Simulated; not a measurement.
# Monolayer BiBrO: surface electronic structure, part 2 of 4

Aim: the bands that angle-resolved photoemission would see on monolayer BiBrO, and the vacuum level.

DFT, r2SCAN, plane-wave PAW, default files, scalar-relativistic (the session's first sound run).

So far, gap on the k-mesh (eV): step 2 (the crystal that the slab is cut from) 2.55.

**3. Relaxation**

System of this step: BiBrO. The cell holds 6 atoms: 2 Br, 2 Bi and 2 O. Cell: a = 3.916 Å, b = 3.916 Å, c = 20.605 Å, α = 90.0°, β = 90.0°, γ = 90.0°. It derives from BiBrO. How the cell was made: sheets cut from a layered crystal; 1 sheet. Regions: L1, 1 atom (1 Br); L2, 1 atom (1 Bi); L3, 2 atoms (2 O); in, 1 atom (1 Bi); rest, 1 atom (1 Br). Vacuum lies along c.

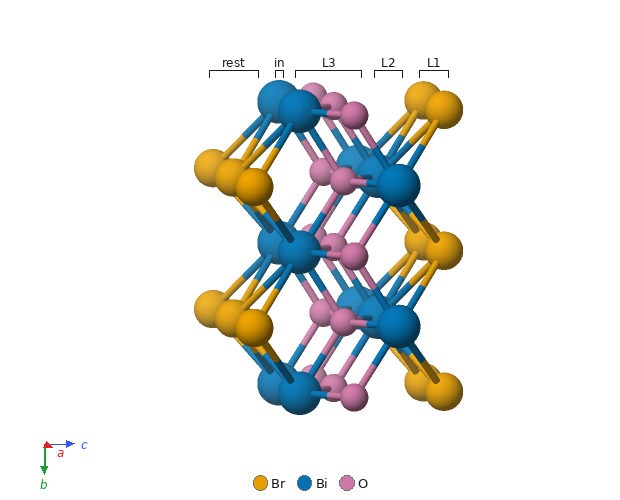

The cell of this step (bromine orange, bismuth blue, oxygen pink). 2×2×1 cells are drawn. Some periodic images of atoms are drawn too.

The cut or typed positions aren't at rest, and spectra shift with geometry, so the relaxation comes first. A dispersion term is on.

File input.yaml:

```yaml
crystal:
  lattice:
    - [3.916, 0.0, 0.0]
    - [0.0, 3.916, 0.0]
    - [0.0, 0.0, 20.605438]
  atoms:
    - { symbol: Br, position: [0.5, 0.0, 0.636018414] }
    - { symbol: Bi, position: [0.0, 0.5, 0.560365521] }
    - { symbol: O, position: [0.5, 0.5, 0.5] }
    - { symbol: O, position: [0.0, 0.0, 0.5] }
    - { symbol: Bi, position: [0.5, 0.0, 0.439634479] }
    - { symbol: Br, position: [0.0, 0.5, 0.363981586] }
kpoints:
  mp_grid: { grid: [6, 6, 1] }
scf:
  occupations: { method: fermi_dirac, width: 0.02 }
  n_extra_bands: 8
hamiltonian:
  xc: r2scan
  pseudopotentials: { kind: paw }
  dispersion: d3bj
output:
  forces: true
  write_potential: true
  volumetric_format: []
relax:
  f_tol: 0.03
  max_steps: 45
```

Started as:

```console
$ dft run input.yaml --threads 2 --pin off --max-ram 4096MiB --backend cpu --events-out ev --progress --plain --runs-dir out
```

Numbers of over 12 decimals in the logs are rounded to 6 here.

The log of the run:

```text
Warning: the engine holds no damping parameters fitted to this dispersion correction and functional, so the run takes those fitted to r2scan beside the three-body term, which d3bj leaves out (hamiltonian.dispersion, under Limitations)
[...]
Crystal: 6 atoms, lattice volume = 315.986 Å³
Basis set: ecut = 500 eV, 7979 PW (Γ), exchange–correlation on 120×120×640 points (64 copies of the dense FFT grid, shifted against one another)
Bands: 36, of which v1, the nominal top of the filled ones, is band 28 counted from 1 (27 counted from 0)
Symmetry: 16 space group operations
[...]
k-points: 10 of 36
[...]
SCF iter   1: F=—  HF=-31547.691288 eV  |F-HF|=—  |Δ(HF+E_count)|=         —  Δρ=4.12e-3  dr2=6.25e-2  dr2_τ=1.25e-1  ethr=1.77e-3  ⟨swp⟩=11.0  Hψ=1989  notcnv=0  defer=1
[...]
SCF iter   6: F=-31547.768828 eV  HF=-31547.768832 eV  |F-HF|=4.65e-6  |Δ(HF+E_count)|=   6.78e-7  Δρ=5.02e-5  dr2=7.79e-6  dr2_τ=5.81e-7  ethr=4.02e-8  ⟨swp⟩=15.3  Hψ=4030  notcnv=0
SCF 1 converged in 6 iterations: F = -31547.768828 eV  dr2 = 7.79e-6
[...]
relax step   1: F+E_penalty+E_count = -31547.76882761 eV  Δ(F+E_penalty+E_count) = +0.000e0 eV  max|allowed force component| = 1.119e-1 eV/Å  Δτ_max = 0.0000 Å  (6 SCF iters, dr2 threshold 2.25e-5 eV, accepted)
[...]
iter 1 solved again at ethr=2.18e-5 eV; its pass at ethr=3.10e-3 eV (dr2=1.22e-2 eV) is discarded
[...]
SCF iter   7: F=-31547.770730 eV  HF=-31547.770730 eV  |F-HF|=5.61e-9  |Δ(HF+E_count)|=   1.73e-7  Δρ=1.63e-6  dr2=6.83e-9  dr2_τ=4.59e-10  ethr=1.79e-10  ⟨swp⟩=11.0  Hψ=2932  notcnv=0
SCF 2 converged in 7 iterations: F = -31547.770730 eV  dr2 = 6.83e-9
relax step   2: F+E_penalty+E_count = -31547.77073034 eV  Δ(F+E_penalty+E_count) = -1.903e-3 eV  max|allowed force component| = 7.818e-2 eV/Å  Δτ_max = 0.0572 Å  (7 SCF iters, accepted)
SCF iter   1: F=—  HF=-31547.766769 eV  |F-HF|=—  |Δ(HF+E_count)|=         —  Δρ=3.85e-4  dr2=2.02e-3  dr2_τ=7.83e-3  ethr=3.50e-5  ⟨swp⟩=4.0  Hψ=818  notcnv=0  defer=24
[...]
SCF iter   6: F=-31547.772510 eV  HF=-31547.772510 eV  |F-HF|=1.91e-8  |Δ(HF+E_count)|=   4.22e-7  Δρ=2.80e-6  dr2=1.55e-8  dr2_τ=1.46e-9  ethr=1.79e-10  ⟨swp⟩=11.1  Hψ=2948  notcnv=0
SCF 3 converged in 6 iterations: F = -31547.772510 eV  dr2 = 1.55e-8
relax step   3: F+E_penalty+E_count = -31547.77250997 eV  Δ(F+E_penalty+E_count) = -1.780e-3 eV  max|allowed force component| = 8.251e-3 eV/Å  Δτ_max = 0.0229 Å  (6 SCF iters, accepted)
NSCF: frozen V_eff on 10 k-points
the band table was solved once a step of the walk had ended and its energy, with any forces and stress, was formed, with the checks that follow a solve (2252 applications of the Hamiltonian). They found nothing against the state; the energy, forces and stress were not computed again (output.eigenvalues in the input reference)
[...]
SCF iter   2: F=-31547.772510 eV  HF=-31547.772510 eV  |F-HF|=6.95e-9  |Δ(HF+E_count)|=   1.50e-8  Δρ=1.48e-6  dr2=4.71e-9  dr2_τ=3.01e-10  ethr=2.77e-11  ⟨swp⟩=9.1  Hψ=2400  notcnv=0
SCF 4 converged in 2 iterations: F = -31547.772510 eV  dr2 = 4.71e-9
[...]
WARN: The output density's exchange-correlation potential varies sharply where the density is thin. Do not read a vacuum level from v_tot or v_xc, or from such a field of the output density. On a cell that repeats whose density bears no net charge and no dipole along the vacuum's axis use v_es (v_loc + v_h of the components); under efield.dipole_correction with no amplitude use v_es + v_field, which holds any externa [...]
SCF converged after 2 iterations
Free energy (F): -31547.772510 eV
[...]
Internal energy: -31547.772510 eV  (E = F + TS)
E sigma→0 (E₀):  -31547.772510 eV
Fermi energy:    -0.387627 eV
[...]
--- Forces (eV/Å), atoms counted from 1 ---
  atom   1  Br    -0.00000000     0.00000000    -0.00020045
  atom   2  Bi    -0.00000000     0.00000000    -0.00824202
  atom   3  O      0.00000000     0.00000000     0.00000000
  atom   4  O     -0.00000000     0.00000000    -0.00000000
  atom   5  Bi     0.00000000     0.00000000     0.00824202
  atom   6  Br     0.00000000     0.00000000     0.00020045
  max |Σ_I F_I| component: 4.04e-28 eV/Å
--- Band table (eV; the first three rows and the last of 10) ---
  k-point 0: bands = [... 24 lower, -2.5859, -2.4989, -2.3388, -2.3388, 1.0279, 1.5423, 3.6884, 3.6884, ... 4 higher]
  k-point 1: bands = [... 24 lower, -2.4962, -2.2773, -2.1287, -2.1255, 1.9144, 2.2535, 3.3508, 3.6437, ... 4 higher]
  k-point 2: bands = [... 24 lower, -2.2722, -2.1499, -1.9905, -1.8339, 3.1474, 3.3341, 3.4052, 3.5807, ... 4 higher]
  k-point 9: bands = [... 24 lower, -2.7650, -2.7650, -2.4621, -2.4621, 2.4349, 2.4349, 4.0031, 4.0031, ... 4 higher]
--- Relaxed structure (3 steps of the walk, 3 accepted, 0 SCFs on fresh bases) ---
  F+E_penalty+E_count = -31547.77250997 eV   max|allowed force component| = 8.251e-3 eV/Å
  atoms:
    - { symbol: Br, position: [0.500000, 0, 0.637682] }
    - { symbol: Bi, position: [0, 0.500000, 0.560536] }
    - { symbol: O, position: [0.500000, 0.500000, 0.5] }
    - { symbol: O, position: [0, 0, 0.5] }
    - { symbol: Bi, position: [0.500000, 0, 0.439464] }
    - { symbol: Br, position: [0, 0.500000, 0.362318] }
```

Elapsed: 26 s, on 2 threads of Arm Neoverse V2, shared host; peak memory 1.2 GiB; 52 s of CPU time.

The steps of the relaxation:

```
step  energy less that of the first step (eV)  largest force component (eV/Å)
   1                                   0.0000                          0.1119
   2                                  -0.0019                          0.0782
   3                                  -0.0037                          0.0083
```

Forces are held to the 16 operations that the run works with; a distortion that breaks them can't arise in this run.

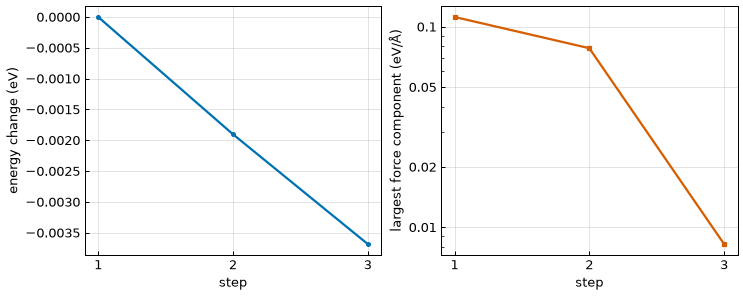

Energy and largest force along the relaxation.

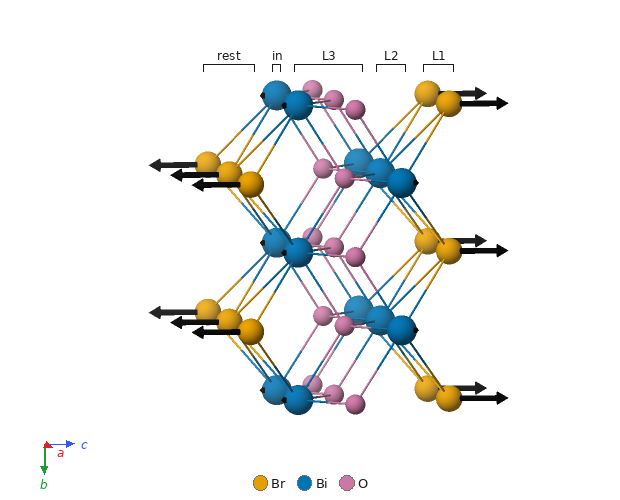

Displacements in the relaxation, exaggerated; the longest in the cell stands for 0.03 Å. 2×2×1 cells are drawn. Some periodic images of atoms are drawn too.

The atoms that moved most (Å):

```
atom     dx     dy      dz  length
 Br6  0.000  0.000  -0.034   0.034
 Br1  0.000  0.000   0.034   0.034
```

Final coordinates:

```cif
data_structure
_symmetry_space_group_name_H-M 'P 1'
_symmetry_Int_Tables_number 1
_cell_length_a 3.9160
_cell_length_b 3.9160
_cell_length_c 20.6054
_cell_angle_alpha 90.000
_cell_angle_beta 90.000
_cell_angle_gamma 90.000
_cell_volume 315.99
loop_
_atom_site_label
_atom_site_type_symbol
_atom_site_fract_x
_atom_site_fract_y
_atom_site_fract_z
_atom_site_occupancy
Br1 Br 0.50000 0.00000 0.63768 1
Bi2 Bi 0.00000 0.50000 0.56054 1
O3 O 0.50000 0.50000 0.50000 1
O4 O 0.00000 0.00000 0.50000 1
Bi5 Bi 0.50000 0.00000 0.43946 1
Br6 Br 0.00000 0.50000 0.36232 1
```

Numbers from this step:

- free energy: -31547.7725 eV
- Fermi energy: -0.3876 eV
- gap on the k-mesh: 2.862 eV
- ionisation potential, upper face: 7.602 eV
- upper vacuum level less the lowest empty level (Kohn–Sham affinity): 4.740 eV
- ionisation potential, lower face: 7.602 eV

The relaxation ends 0.6 meV an atom lower, with a largest force component of 0.0083 eV/Å.

**4. Layer-resolved bands, DOS and potential**

The main run: bands along the zone's path, the projected DOS and the planar potential.

File input.yaml:

```yaml
crystal:
  lattice:
    - [3.916, 0.0, 0.0]
    - [0.0, 3.916, 0.0]
    - [0.0, 0.0, 20.605438]
  atoms:
    - { symbol: Br, position: [0.5, 0.0, 0.6376816246] }
    - { symbol: Bi, position: [0.0, 0.5, 0.5605359807] }
    - { symbol: O, position: [0.5, 0.5, 0.5] }
    - { symbol: O, position: [0.0, 0.0, 0.5] }
    - { symbol: Bi, position: [0.5, 0.0, 0.4394640193] }
    - { symbol: Br, position: [0.0, 0.5, 0.3623183754] }
kpoints:
  mp_grid: { grid: [8, 8, 1] }
scf:
  occupations: { method: fermi_dirac, width: 0.02 }
  n_extra_bands: 9
hamiltonian:
  xc: r2scan
  pseudopotentials: { kind: paw }
output:
  forces: true
  write_potential: true
  volumetric_format: []
  efg: { contact_densities: true }
  dos:
    projected: true
    de: 0.05
    e_range: [-30, 12]
    method: { smearing: { sigma: 0.12, scheme: gaussian } }
  eigenstates:
    kpoints:
      - [0.5, 0.5, 0.0]
      - [0.475, 0.475, 0.0]
      - [0.45, 0.45, 0.0]
      - [0.425, 0.425, 0.0]
      - [0.4, 0.4, 0.0]
      - [0.375, 0.375, 0.0]
      # [... 40 more points ...]
      - [0.5, 0.42857143, 0.0]
      - [0.5, 0.46428571, 0.0]
    e_range: [-8.0, 6.0]
    unfold:
      supercell_matrix: [[1, 0, 0], [0, 1, 0], [0, 0, 1]]
      layers:
        axis: 3
        edges: [0.168195, 0.446932, 0.447032, 0.552967, 0.553067, 0.831805]
```

The log of the run:

```text
[...]
Crystal: 6 atoms, lattice volume = 315.986 Å³
Basis set: ecut = 500 eV, 7979 PW (Γ), exchange–correlation on 120×120×640 points (64 copies of the dense FFT grid, shifted against one another)
Bands: 37, of which v1, the nominal top of the filled ones, is band 28 counted from 1 (27 counted from 0)
Symmetry: 16 space group operations
[...]
k-points: 15 of 64
[...]
SCF iter   1: F=—  HF=-31547.096495 eV  |F-HF|=—  |Δ(HF+E_count)|=         —  Δρ=4.05e-3  dr2=6.06e-2  dr2_τ=1.23e-1  ethr=1.77e-3  ⟨swp⟩=10.5  Hψ=3068  notcnv=0  defer=4
[...]
SCF iter   8: F=-31547.170357 eV  HF=-31547.170357 eV  |F-HF|=4.24e-9  |Δ(HF+E_count)|=   2.51e-8  Δρ=1.48e-6  dr2=3.89e-9  dr2_τ=2.94e-10  ethr=1.79e-10  ⟨swp⟩=20.0  Hψ=5485  notcnv=0
SCF 1 converged in 8 iterations: F = -31547.170357 eV  dr2 = 3.89e-9
[...]
SCF converged after 8 iterations
Free energy (F): -31547.170357 eV
[...]
Internal energy: -31547.170357 eV  (E = F + TS)
E sigma→0 (E₀):  -31547.170357 eV
Fermi energy:    -0.377993 eV
[...]
--- Forces (eV/Å), atoms counted from 1 ---
  atom   1  Br     0.00000000     0.00000000     0.03530374
  atom   2  Bi     0.00000000     0.00000000     0.01570880
  atom   3  O      0.00000000     0.00000000     0.00000000
  atom   4  O      0.00000000     0.00000000    -0.00000000
  atom   5  Bi     0.00000000     0.00000000    -0.01570880
  atom   6  Br    -0.00000000     0.00000000    -0.03530374
  max |Σ_I F_I| component: 6.94e-18 eV/Å
[...]
atom   1  Br V_zz =    -5.635650   η = 0.0000   by run symmetry: allowed
            electrostatic potential = -4901.579227 V   contact ρ = 293000.702790 e/Å³
  atom   2  Bi V_zz =   -10.058475   η = 0.0000   by run symmetry: allowed
            electrostatic potential = -17817.926301 V   contact ρ = 17899288.570163 e/Å³
  atom   3  O  V_zz =    -0.523497   η = 0.0000   by run symmetry: allowed
            electrostatic potential = -614.857651 V   contact ρ = 2154.000883 e/Å³
  atom   4  O  V_zz =    -0.523497   η = 0.0000   by run symmetry: allowed
            electrostatic potential = -614.857651 V   contact ρ = 2154.000883 e/Å³
  atom   5  Bi V_zz =   -10.058475   η = 0.0000   by run symmetry: allowed
            electrostatic potential = -17817.926301 V   contact ρ = 17899288.570163 e/Å³
  atom   6  Br V_zz =    -5.635650   η = 0.0000   by run symmetry: allowed
            electrostatic potential = -4901.579227 V   contact ρ = 293000.702790 e/Å³
--- Band table (eV; the first three rows and the last of 15) ---
  k-point 0: bands = [... 24 lower, -2.5862, -2.4992, -2.3392, -2.3392, 1.0279, 1.5423, 3.6884, 3.6884, ... 5 higher]
  k-point 1: bands = [... 24 lower, -2.5357, -2.3034, -2.2146, -2.2034, 1.5714, 1.9726, 3.4601, 3.6624, ... 5 higher]
  k-point 2: bands = [... 24 lower, -2.3917, -2.2141, -2.0179, -1.9560, 2.6747, 2.8885, 3.1987, 3.6018, ... 5 higher]
  k-point 14: bands = [... 24 lower, -2.7649, -2.7649, -2.4624, -2.4624, 2.4349, 2.4349, 4.0031, 4.0031, ... 5 higher]
```

Wall time 34 s (2 threads); peak memory 1.2 GiB.

Numbers from this step:

* free energy: -31547.1704 eV
* Fermi energy: -0.3780 eV
* gap on the k-mesh: 2.846 eV
* ionisation potential, upper face: 7.586 eV
* ionisation potential, lower face: 7.586 eV

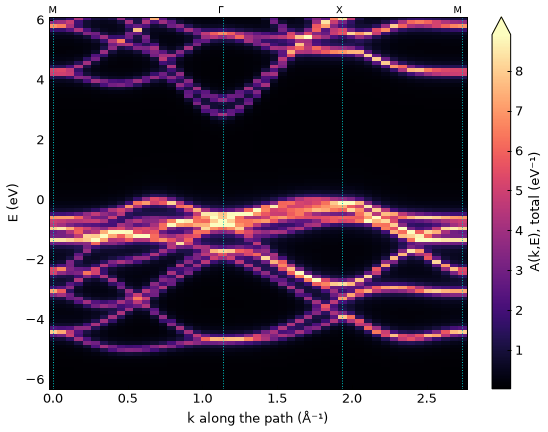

A(k,E), total over k along the path and E. Zero: valence-band maximum.

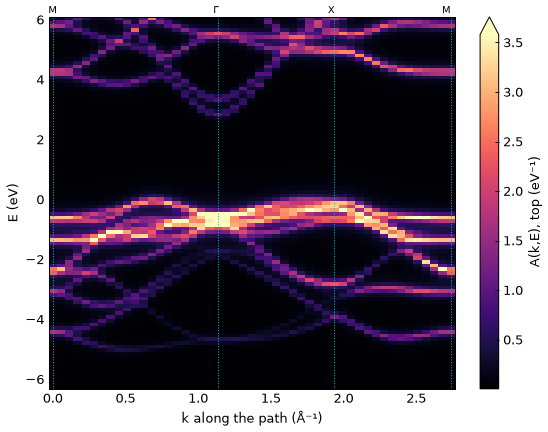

A(k,E), top over k along the path and E. Zero: valence-band maximum.

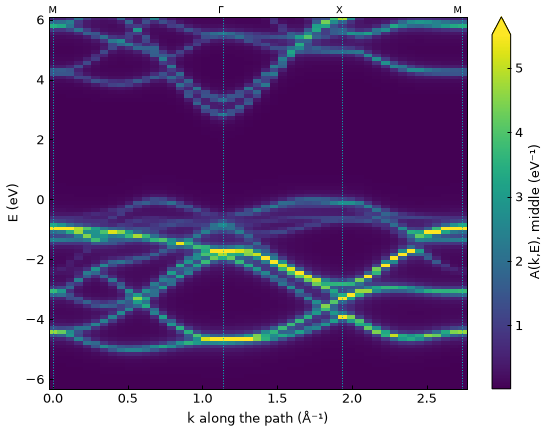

A(k,E), middle over k along the path and E. Zero: valence-band maximum.

Peaks of A(k,E) at the labelled points: for each region the eleven nearest the zero at most, each over 6 % of that point's highest, and the highest may be left out; weight and spread sum the levels within three half widths or 0.3 eV, so near peaks share levels. Peaks of the spectral function, the first 40 of 73 rows:

```
point  weight on  E (eV)  A (1/eV)  weight near the peak  rms spread of levels (eV)
    M      total   -4.42     8.012                     2                          0
    M      total    -3.1     8.043                     2                          0
    M      total   -2.38     8.131                     2                          0
    M      total   -1.34      8.36                     2                          0
    M      total   -0.94      8.78                     4                      0.151
    M      total   -0.64     8.573                     2                          0
    M      total    4.26     7.933                     2                          0
    M      total    5.82     8.056                     2                          0
    M        top   -4.42     1.673                 0.416                          0
    M        top    -3.1     1.951                 0.479                          0
    M        top   -2.38     3.863                 0.961                          0
    M        top   -1.34     3.036                 0.751                          0
    M        top   -0.64     3.823                  0.95                          0
    M        top    4.26     2.799                 0.706                          0
    M        top    5.82     1.998                 0.494                          0
    M     middle   -4.42      4.66                 1.166                          0
    M     middle    -3.1      4.14                 1.042                          0
    M     middle   -1.34     2.288                 0.497                          0
    M     middle   -0.94      7.89                 2.069                      0.065
    M     middle    4.26     2.328                 0.585                          0
    M     middle    5.82     4.058                 1.012                          0
    Γ      total   -4.68      7.97                     2                          0
    Γ      total    -1.9     5.631                     3                       0.08
    Γ      total   -1.74     8.885                     3                       0.08
    Γ      total      -1     6.266                     4                      0.102
    Γ      total   -0.76     12.56                     7                      0.166
    Γ      total   -0.52     9.849                     5                      0.111
    Γ      total    2.84     4.078                     1                          0
    Γ      total    3.36     4.103                     1                          0
    Γ      total     5.5     7.945                     2                          0
    Γ        top   -4.68     0.531                 0.132                          0
    Γ        top   -1.74     0.596                 0.167                      0.076
    Γ        top      -1     2.151                 1.498                      0.102
    Γ        top   -0.76     5.396                 2.926                      0.161
    Γ        top   -0.52     4.567                 2.327                      0.111
    Γ        top    2.84     0.965                 0.236                          0
    Γ        top    3.36     0.993                 0.242                          0
    Γ        top     5.5     2.661                  0.67                          0
    Γ     middle   -4.68     6.904                 1.735                          0
    Γ     middle    -1.9      4.97                 2.664                      0.081
```

The DOS has structure finer than the step of the table below, so its rows give means over 2.5 eV, whole bins alone (the curve runs from -24.7 to 7.96 eV). Peaks (eV: height): total -22.64: 67.0, -13.34: 9.33, -0.74: 12.3; Br 4p -2.04: 1.62, -0.74: 10.1; O 2p -4.64: 2.78, -3.04: 2.25, -2.14: 2.49, -1.04: 2.89; Bi 6s -9.64: 3.57, -8.84: 1.04, -8.14: 0.928, -0.14: 1.04; Bi 6p 4.36: 2.42, 4.96: 3.71, 5.46: 4.82, 6.46: 3.38.

The DOS by E, zero at the valence-band maximum; means over each step; 7 of 8 lines; values in states/eV/cell:

```
E (eV)   total    Br 4p     O 2p    Bi 6s    Bi 6p     O 2s    Br 4s
 -22.5    8.00  0.00163   0.0146  0.00161  0.00756   0.0671   8.7e-4
 -20.0   0.310   8.5e-4  0.00125   0.0393   0.0420    0.218   7.3e-4
 -17.5    1.29   8.5e-4  0.00466   0.0364    0.132     1.05   1.5e-4
 -15.0  0.0597   1.9e-4   6.1e-4  0.00385  0.00497   8.7e-5   0.0499
 -12.5    1.54  0.00352  0.00347   0.0228   0.0836  0.00779     1.42
 -10.0    1.24   0.0310    0.227    0.917  0.00302   0.0369   0.0270
  -7.5   0.355   0.0151   0.0258    0.258  0.00315   0.0394   0.0129
  -5.0    1.49    0.134    0.913  0.00635    0.390   0.0106   0.0186
  -2.5    3.63    0.949     1.91   0.0724    0.613   0.0277   0.0141
   0.0    4.49     3.25    0.913    0.187   0.0875  0.00427  0.00321
   2.5   0.115  0.00502  0.00612  0.00125   0.0858   0.0101  0.00345
   5.0    3.50    0.286    0.436   0.0392     2.38    0.115   0.0425
```

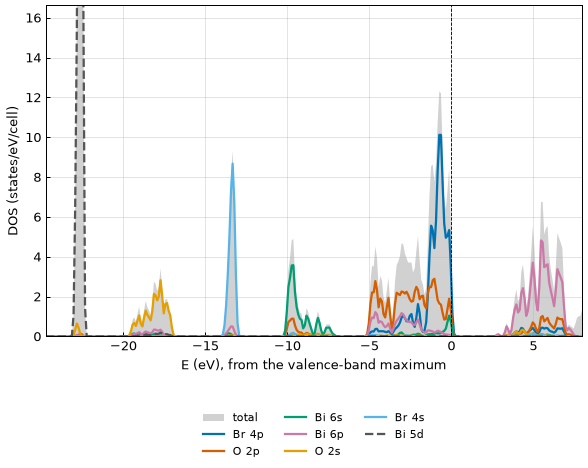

DOS, plotted against E. The peaks of deep states run off the scale.

Sums over each group's atoms; a table of it gives point samples, which can step over narrow peaks. The DOS of the group by E, zero at the valence-band maximum; 7 of 12 lines; values in states/eV:

```
E (eV)  layer 3: O 2p  layer 1: Br 4p  other layers: Br 4p  layer 2: Bi 6s  inner group: Bi 6s  layer 2: Bi 6p  inner group: Bi 6p
   -15              0               0                    0               0                   0               0                   0
   -10          0.456          0.0158               0.0158           0.796               0.796         0.00239             0.00239
    -5           1.03          0.0623               0.0623         0.00485             0.00485           0.230               0.230
     0           1.05            1.41                 1.41           0.290               0.290          0.0171              0.0171
     5          0.547           0.164                0.164          0.0303              0.0303            1.44                1.44
```

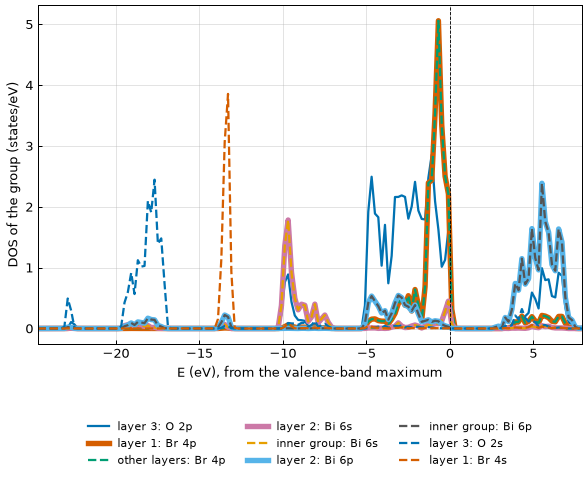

DOS of the group against E.

Simulated valence spectra by photon energy, shown to 13 eV, since a deeper line would dwarf them at some energies; the 100 % can be that line's tail at the edge; this run's widths, added to any smearing of the DOS itself: Gaussian 0.35 eV, Lorentzian 0.2 eV. The intensity by binding energy, zero at the valence-band maximum; values in % of the maximum within 13 eV:

```
binding energy (eV)  21.2 eV  100 eV  1486.7 eV  8047.8 eV
                  0     40.5    41.6       40.6       49.3
                  2     34.7    75.1       20.8       29.4
                  4     19.1    49.4       9.31       17.5
                  6    0.891    2.24      0.821       1.64
                  8     1.77    5.64       6.03       19.5
                 10     6.74    18.3       15.0       58.3
                 12        -    1.38       1.91       4.53
```

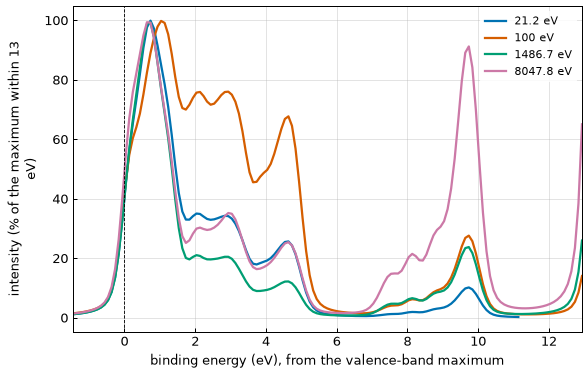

Intensity against binding energy.

(Part 2 of 4 ends here.)

[Logs are printed without paths, hosts, clocks, repeated set-up lines and the standing remarks that a program may print on its own settings, such as how far it seeks lower states.]

[Hosts, paths, dates, database ids (printed as entryN), source tags and the programs' standing remarks are cut or masked in the printed files.]

[Maps of the electrostatic potential energy from the program leave out the sawtooth potential of an applied field or a dipole correction, so their vacuum need not be flat; work functions include it.]
